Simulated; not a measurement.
System: As2S3 (layers cut from the bulk crystal).

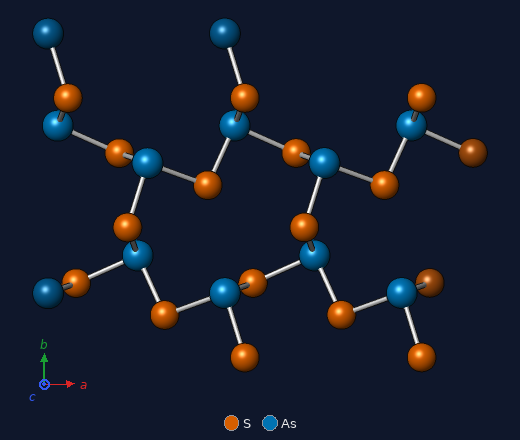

The structure (sulfur orange, arsenic blue). 2×1×1 cells are drawn. Some periodic images of atoms are drawn too.

The cell holds 10 atoms: 6 S and 4 As. Cell: a = 5.867 Å, b = 8.612 Å, c = 28.300 Å, α = 90.0°, β = 90.0°, γ = 90.0°. It derives from As2S3. Vacuum lies along c.

```xyz
10
Lattice="5.8671 -0.0055 0.0000 0.0132 8.6120 0.0000 0.0000 0.0000 28.3000" Properties=species:S:1:pos:R:3
S     1.8053    6.6395   12.8719
S     0.3665    2.3296   12.8828
As    5.6311    7.5474   13.3584
As    2.4104    3.2403   13.3649
S     4.7355    5.5719   14.1151
S     3.2994    1.2678   14.1375
As    2.7414    6.3042   14.9307
As    5.3016    1.9894   14.9437
S     0.1030    8.4694   15.4281
S     2.0724    4.1735   15.4265
```

The structure was relaxed with PBE-D3(BJ). At the settings of the band run the largest force is still 0.06 eV/Å. The runs that relaxed it are not among those shown.

Gaps computed with an electronic-structure code without a self-energy: PBE 2.18 eV and PBE0 3.89 eV.

Q: What gap should G0W0 on PBE give (2×2×1 mesh, 980 empty bands, screening to 45 eV, PAW set soft_1 files)?

About 3.80 eV: on its mesh the run moves the gap from 2.21 eV by +1.62 eV, and the mesh misses the edges by 0.04 eV. Among the scalar-relativistic levels given, PBE0 is nearest (+0.09 eV). Bands and cutoff are finite, so the gap is not at the basis limit. The miss can reach some tenths of an eV and take either sign; the mesh is an error of its own. Mesh or cutoff lie under what a gap needs, so these runs test behaviour and cost; their gaps are not to be quoted. The mesh in the plane is coarse for a sheet; gap and any exciton binding can still move on denser ones. The many-body steps are scalar-relativistic: spin-orbit coupling is not in them.

Measured cost of the runs behind these results (As2S3, 10 atoms, cutoff 420 eV), all on 4 threads of Arm Neoverse V1, shared host:

| run | level | k-mesh | empty bands | screening cutoff | frequencies | wall time |
| --- | --- | --- | --- | --- | --- | --- |
| SCF and bands | PBE | 4×2×1 | – | – | – | 70 s |
| G0W0 | PBE | 2×2×1 | 980 | 45 eV | contour deformation | 14 min |
| SCF and bands | PBE0 | 2×2×1 | – | – | – | 4.9 min |

[Paths, hosts, dates, memory and timing lines, banners, echoed tables and standing remarks are left out of the program output.]

[Logs are printed without paths, hosts, clocks, repeated set-up lines and the standing remarks that a program may print on its own settings, such as how far it seeks lower states.]

[Runs of the session that timed out or met a known fault of the program may be left out.]

[Cells called generated may have been cut or substituted from an entry of the Crystallography Open Database or the Materials Project.]

[Hosts, paths, dates, database ids (printed as entryN), source tags and the programs' standing remarks are cut or masked in the printed files.]
